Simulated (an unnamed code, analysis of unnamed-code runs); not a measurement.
# V_B (0) in a 54-atom cell of BP (F-43m), part 2 of 2

Wanted: the geometry of V_B at charge 0 in BP (F-43m), and the states that it brings. We take a cell of 54 host atoms with 1 B taken out.

unnamed code; plane-wave PAW DFT, PBE; relaxation and single points of a defect supercell.

So far: The starting structure; Relaxation, PBE.

## 3. Single point on the relaxed structure

Level of this step: plane-wave PAW DFT, PBE; single point of a neutral defect supercell on the structure relaxed with PBE; PAW set soft_1 (unnamed code).

Defect states can disperse in a cell of this size, so the energy is taken again at a 2×2×2 shifted mesh, on the relaxed structure. This run also reports how far each state near the gap is spread, and the spin density at the nuclei.

The sampling is now a 2×2×2 shifted mesh.

q0_M3.point/input.yaml reads:

```yaml
crystal:
  checkpoint: "../q0_M3.relax_smeared.run"
  host: checkpoint
basis:
  ecutwfc: 420
  xc_grid: 2
hamiltonian:
  xc: pbe
  pseudopotentials: { kind: paw, paw: { folder: soft_1 } }
kpoints:
  mp_grid: { grid: [2, 2, 2], shift: [0.5, 0.5, 0.5] }
magnetization:
  spin_polarized: true
  initial_magnetization: 3
  spin_locking: { lock_magnetization: hard }
scf:
  occupations: { method: fermi_dirac, width: 0.01 }
  max_iter: 100
output:
  forces: true
  eigenvalues: true
  charged_corrections:
    epsilon: 9.31
    static_epsilon: 9.42
    defect_position: [0.666667, 0.333333, 0.666667]
  eigenstates: { localisation: true }
  populations: true
  efg: {}
checkpoint:
  read: "../q0_M3.relax_smeared.run"
  write: "../q0_M3.point.run"
  compress: false
  write_wavefunctions: false
  write_every: 100000
```

Command:

```bash
> dft run input.yaml --threads 4 --pin off --max-ram 7536MiB --backend cpu --events-out ev --progress --plain --runs-dir out
```

Numbers of over 12 decimals in the logs are rounded to 6 here.

The program printed:

```text
[...]
Warning: the atoms were moved onto the symmetric positions of the space group found under crystal.symmetry.tolerance 1.0e-5 (fractional; [...]
Warning: at least one further symmetry operation maps every atom of the structure, as the run holds it, onto an atom to within 1.48e-5 (fractional), and is not used: to satisfy it, and what else the atoms miss by up to 2.00e-5, twice [...]
Warning: crystal.symmetry: narrowed to the stabiliser of the k-point mesh — unitary ops 2 → 1; [...]
Warning: checkpoint.read: the run can stay near the saved state's solution: 25 site(s) moved relative to the saved geometry (max |Δs| = 4.646e-6 fractional); [...]
crystal.checkpoint: the structure is that of <dir>, a `relax` run, at its step 5: its result, under pbe at a charge of 0 e; 53 atoms read, 0 with a starting moment; crystal.structure_sha256 for this input is
[...]
Crystal: 53 atoms, lattice volume = 635.029 Å³
Basis set: ecut = 420 eV, 12339 PW (Γ), exchange–correlation on 144×144×144 points (8 copies of the dense FFT grid, shifted against one another)
Bands: 161, of which v1, the nominal top of the filled ones, is band 107 counted from 1 (106 counted from 0)
Symmetry: 1 space group operations
k-points: 4 of 8 (time reversal used)
[...]
Starting moments: Σ|m| = 3 μB on 53 of 53 sites; this step starts from the density that it was given
[...]
iter 1 solved again at ethr=1.80e-4 eV; its pass at ethr=3.10e-3 eV (dr2=3.84e-1 eV) is discarded
[...]
SCF iter   7: F=-24475.584871 eV  HF=-24475.584871 eV  |F-HF|=1.08e-8  |Δ(HF+E_count)|=   5.21e-7  Δρ=1.00e-6 (↑1.00e-6 ↓9.86e-7)  dr2=2.68e-8  dr2_m=7.97e-10  M=3.000 μB ∫|m|=3.028 μB  ethr=4.69e-11  ⟨swp⟩=11.1  Hψ=6709  notcnv=0
SCF 1 converged in 7 iterations: F = -24475.584871 eV  dr2 = 2.68e-8
[...]
SCF converged after 7 iterations
Stability checked in part: among states of this total moment the steps that led to this state did not find it unstable. No probe was made; neither looks for a lower state of another moment (fixed_total_moment; see scf.lower_state_search)
Magnetization: 3.0000 μB (108.0000 up, 105.0000 down)
Absolute magnetization: 3.0287 μB (∫|ρ↑−ρ↓|, with the PAW one-centre terms)
[...]
Per-site moments (μB) at R_I (Å): [(0.000217432, 0.810526), (0.033673, 0.810458), (0.000397947, 0.810526), [... 50 left out ...]
Free energy (F): -24475.584871 eV
[...]
Internal energy: -24475.584871 eV  (E = F + TS)
E sigma→0 (E₀):  -24475.584871 eV
Fermi energy:    9.285794 (↑ 10.073331, ↓ 8.731138) eV
[...]
--- Forces (eV/Å), atoms counted from 1 ---
  atom   1  B      0.01673592     0.03989077     0.01667213
  atom   2  P     -0.00874052    -0.08434807    -0.00867028
  [... 2 atoms left out ...]
  atom   5  B     -0.01650465     0.04407489     0.09028652
  [... 3 atoms left out ...]
  atom   9  B     -0.01647777     0.08990373     0.04399460
  [... 12 atoms left out ...]
  atom  22  P      0.64110720     0.64091602     0.64057972
  [... 1 atom left out ...]
  atom  24  P     -0.60624231    -0.60641938     0.56568835
  [... 3 atoms left out ...]
  atom  28  P     -0.60637822     0.56615996    -0.60673888
  atom  29  B     -0.07837396    -0.02319032    -0.02314171
  [... 7 atoms left out ...]
  atom  37  B      0.09018092     0.04353042    -0.01592729
  [... 2 atoms left out ...]
  atom  40  P      0.56650038    -0.60670010    -0.60720396
  atom  41  B     -0.02299899    -0.07814338    -0.02296604
  [... 3 atoms left out ...]
  atom  45  B     -0.02292163    -0.02299974    -0.07797416
  [... 8 atoms left out ...]
  max |Σ_I F_I| component: 1.01e-5 eV/Å
--- PAW observables at the nuclei: V_zz in 10²¹ V/m², potentials from the cell's mean, atoms counted from 1 ---
  [... 8 lines on atoms farther from the defect left out ...]
  atom   5  B  V_zz =    -0.087575   η = 0.6198   by run symmetry: allowed
            electrostatic potential = -325.809746 V   contact ρ = 486.483350 e/Å³   contact ρ_s (e/Å³): all electrons +0.028738, valence +0.039995
  [... 6 lines on atoms farther from the defect left out ...]
  atom   9  B  V_zz =    -0.087589   η = 0.6181   by run symmetry: allowed
[...]
atom  22  P  V_zz =    +0.934090   η = 0.0004   by run symmetry: allowed
[...]
atom  24  P  V_zz =    +1.364295   η = 0.1714   by run symmetry: allowed
[...]
atom  28  P  V_zz =    +1.365011   η = 0.1714   by run symmetry: allowed
[...]
atom  29  B  V_zz =    +0.128408   η = 0.5334   by run symmetry: allowed
[...]
atom  37  B  V_zz =    -0.087567   η = 0.6173   by run symmetry: allowed
[...]
atom  40  P  V_zz =    +1.365763   η = 0.1713   by run symmetry: allowed
[...]
atom  41  B  V_zz =    +0.128337   η = 0.5337   by run symmetry: allowed
[...]
atom  45  B  V_zz =    +0.128315   η = 0.5340   by run symmetry: allowed
[...]
--- Band table (eV; the first three rows and the last of 8) ---
[...]
[... further k-points left out ...]
--- Löwdin populations: 53 sites ---
  site symbol       q [e]    m [muB]
     0      B      3.6319     0.0001
     1      P      4.2848     0.0619
  [... 2 atoms left out ...]
     4      B      3.6348     0.0209
  [... 3 atoms left out ...]
     8      B      3.6348     0.0209
  [... 12 atoms left out ...]
    21      P      4.5111     0.5128
  [... 1 atom left out ...]
    23      P      4.4961     0.5396
  [... 3 atoms left out ...]
    27      P      4.4960     0.5396
    28      B      3.6336     0.0238
  [... 7 atoms left out ...]
    36      B      3.6348     0.0209
  [... 2 atoms left out ...]
    39      P      4.4960     0.5396
    40      B      3.6336     0.0238
  [... 3 atoms left out ...]
    44      B      3.6336     0.0238
  [... 8 atoms left out ...]
  spilling = 0.008060 (of n_electrons = 213.000000)
```

It took 1.7 min on 4 threads of Arm Neoverse N1, shared host; peak memory 2.4 GiB.

Under PBE at a 2×2×2 shifted mesh the largest force component on this structure is 0.64 eV/Å, so it isn't at rest in these settings.

From eigenstates.tsv, first k-point; energies on the run's zero. The participation number counts the atoms that a state is spread over, of 53; bands count from 0.

| spin | band | energy (eV) | occupation | participation | largest share on | share |
| --- | --- | --- | --- | --- | --- | --- |
| down | 99 | 7.527 | 1.00 | 44.0 | B5 | 0.03 |
| down | 100 | 7.738 | 1.00 | 46.1 | B21 | 0.03 |
| down | 101 | 7.738 | 1.00 | 46.1 | B21 | 0.03 |
| down | 102 | 7.794 | 1.00 | 44.5 | P47 | 0.03 |
| down | 103 | 8.446 | 1.00 | 44.7 | B19 | 0.03 |
| down | 104 | 8.446 | 1.00 | 44.7 | P40 | 0.03 |
| down | 105 | 9.637 | 0.00 | 6.6 | P22 | 0.36 |
| down | 106 | 10.132 | 0.00 | 10.5 | P24 | 0.25 |
| down | 107 | 10.132 | 0.00 | 10.5 | P40 | 0.25 |
| down | 108 | 10.757 | 0.00 | 49.5 | P14 | 0.03 |
| down | 109 | 10.764 | 0.00 | 47.3 | P24 | 0.05 |
| up | 102 | 7.729 | 1.00 | 41.5 | P22 | 0.04 |
| up | 103 | 8.351 | 1.00 | 40.9 | P24 | 0.05 |
| up | 104 | 8.351 | 1.00 | 40.9 | P40 | 0.05 |
| up | 105 | 9.030 | 1.00 | 7.0 | P22 | 0.35 |
| up | 106 | 9.551 | 1.00 | 10.2 | P24 | 0.25 |
| up | 107 | 9.551 | 1.00 | 10.2 | P40 | 0.25 |
| up | 108 | 10.692 | 0.00 | 50.7 | P18 | 0.03 |
| up | 109 | 10.693 | 0.00 | 50.6 | P24 | 0.03 |
| up | 110 | 10.693 | 0.00 | 50.6 | P44 | 0.03 |
| up | 111 | 10.956 | 0.00 | 45.3 | P51 | 0.03 |
| up | 112 | 10.956 | 0.00 | 45.3 | P36 | 0.03 |

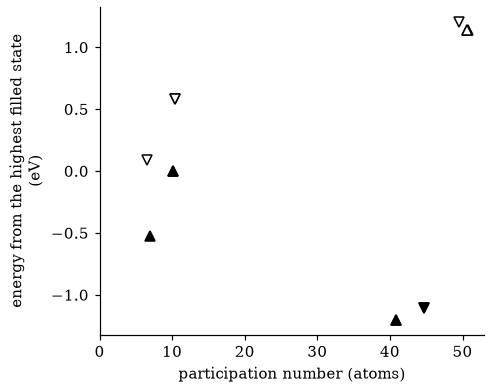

States next to the filling edge at the first k-point: energy against spread. Filled marks are occupied, open marks empty; triangles up and down are the spins.

Under PBE at the first k-point of a 2×2×2 shifted mesh, the highest filled state is spin up, spread over 10 of 53 atoms, and the lowest empty one, 0.09 eV above it, is spin down, spread over 7 of 53 atoms.

Valence electrons by atom (Löwdin), nearest atoms first, with the excess over far atoms of the same element, which can also hold differences between inequivalent host sites (the log counts sites from 0):

| atom | distance from the centre (Å) | electrons | excess |
| --- | --- | --- | --- |
| P22 | 2.14 | 4.511 | 0.216 |
| P40 | 2.15 | 4.496 | 0.201 |
| P24 | 2.15 | 4.496 | 0.201 |
| P28 | 2.15 | 4.496 | 0.201 |
| B41 | 3.22 | 3.634 | 0.002 |
| B45 | 3.22 | 3.634 | 0.002 |
| B29 | 3.22 | 3.634 | 0.002 |
| B5 | 3.22 | 3.635 | 0.003 |

The largest moments in the atoms' spheres: P28 0.17, P40 0.17, P24 0.17, P22 0.17, P4 0.03, P34 0.03 μB.

Contact couplings A = (2/3) μ0 ge μB gN μN ρs / (2S h), for each element's most abundant magnetic isotope:

| atom | isotope | distance from the centre (Å) | contact spin density (e/Å³) | A (MHz) |
| --- | --- | --- | --- | --- |
| P22 | 31P | 2.14 | 1.60 | 142.8 |
| P24 | 31P | 2.15 | 1.54 | 137.4 |
| P28 | 31P | 2.15 | 1.54 | 137.4 |
| P40 | 31P | 2.15 | 1.54 | 137.3 |
| P16 | 31P | 4.96 | 0.536 | 48.0 |
| P2 | 31P | 4.96 | 0.536 | 48.0 |
| P32 | 31P | 4.96 | 0.536 | 48.0 |
| P4 | 31P | 4.95 | 0.508 | 45.4 |
| P34 | 31P | 4.95 | 0.508 | 45.4 |
| P20 | 31P | 4.95 | 0.507 | 45.4 |

From the caveats of place-levels on the PBE run of this state at a 2×2×2 shifted mesh, each cut to its opening words:

- charge 0 (3 μB): its moments are held at its close (magnetization.spin_locking), by a field of 0.266 eV a Bohr magneton, and its energy and levels are of the state that this [...]

## 4. Results

```yaml
charge: 0
total_moment: 3.00 μB, locked in the input
energy_over_the_lowest_state_of_this_charge_uncorrected: 0.50 eV
energy_gained_in_the_first_finished_relaxation_of_this_state_as_set_up: 1.70 eV, from the randomly displaced start
largest_displacement_from_the_ideal_sites: 0.18 Å
atoms_nearest_to_the_centre: P 2.14, P 2.15, P 2.15, P 2.15, B 3.22, B 3.22, B 3.22, B 3.22, B 3.23, B 3.23, B 3.23, B 3.23, B 3.23, B 3.23 Å
highest_filled_state_at_the_first_k_point: spin up, spread over 10 of 53 atoms
lowest_empty_state_at_the_first_k_point: 0.09 eV above it, spin down, spread over 7 of 53 atoms
```

At charge 0 the cell relaxes by 1.70 eV from its start (a figure that depends in part on that start) in its first finished relaxation; after the last one (PBE) atoms stand up to 0.18 Å from the ideal sites; at the first k-point the highest filled state is spread over 10 of 53 atoms and the lowest empty one lies 0.09 eV above it. place-levels (PBE) holds charge 0 at 1 μB (lowest) and 3 μB (0.50 eV over the lowest), and puts (0/−1) at 1.23 eV above the valence top, with a gap of 1.25 eV. Another run of this charge, with another spin or start, lies 0.50 eV lower under PBE at a 2×2×2 shifted mesh, so this is not the ground state. The energy fell by 1.698 eV from the randomly displaced start; against the sites as typed, P40 ends farthest off, by 0.18 Å, once the mean shift is taken out. Keep in mind: PBE makes the gap too small and tends to spread out bound carriers; force components of up to 0.64 eV/Å remain in a run at the final settings.

[Logs are printed without paths, hosts, clocks, repeated set-up lines and the standing remarks that a program may print on its own settings, such as how far it seeks lower states.]

[Hosts, paths, dates, database ids (printed as entryN), source tags and the programs' standing remarks are cut or masked in the printed files.]

[A defect's name tells the site on which it was built; relaxed atoms can leave that site.]

[For some hosts the program warned that the k-mesh of the response run may be too coarse for force constants and the static dielectric constant; such warnings are not shown here.]
